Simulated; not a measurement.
# BeS: Seebeck coefficient of electrons by LDA and PBE

BeS in the cubic space group F4̄3m, a = 4.850 Å. The same cell, computed in Quantum ESPRESSO with LDA and PBE; rigid bands, constant relaxation time.

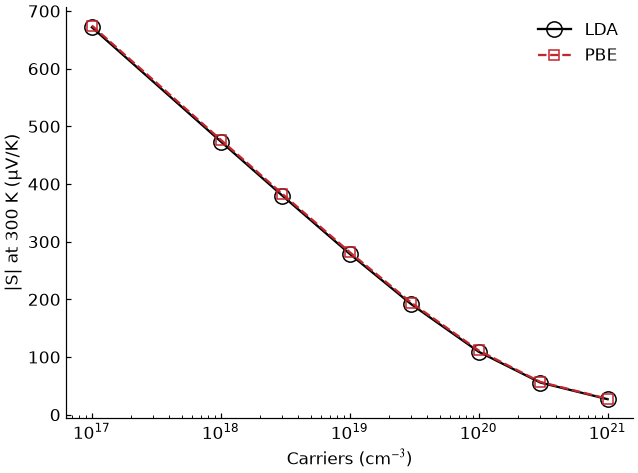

| functional | gap (eV) | |S| at 10²⁰ cm⁻³ (µV/K) |
| --- | --- | --- |
| LDA | 2.90 | 109 |
| PBE | 3.11 | 111 |

The gap ranges from 2.90 to 3.11 eV, but |S| of electrons at 10²⁰ cm⁻³ differs by only 2 µV/K: with one kind of carrier S depends on the shape of its own band edge, not on the gap.

Wall times in the study that this comes from, which may hold more runs than are used here (Quantum ESPRESSO's pw.x, BeS, 2 atoms, cutoff 88 Ry), all on 4 MPI ranks of Intel Xeon Platinum 8488C (Sapphire Rapids), shared host:

| run | level | k-mesh | dense mesh | wall time |
| --- | --- | --- | --- | --- |
| SCF | LDA | 8×8×8 | – | 3.6 s |
| states at fixed density | LDA | 20×20×20 | 20×20×20 | 19 s |
| bands at fixed density | LDA | – | – | 10 s |
| SCF | PBE | 8×8×8 | – | 3.6 s |
| states at fixed density | PBE | 20×20×20 | 20×20×20 | 19 s |
| bands at fixed density | PBE | – | – | 9.9 s |

Each time is that of one step. Some steps read the files of earlier runs, which need not all be listed here.

[This study's Quantum ESPRESSO runs used version 7.5.]
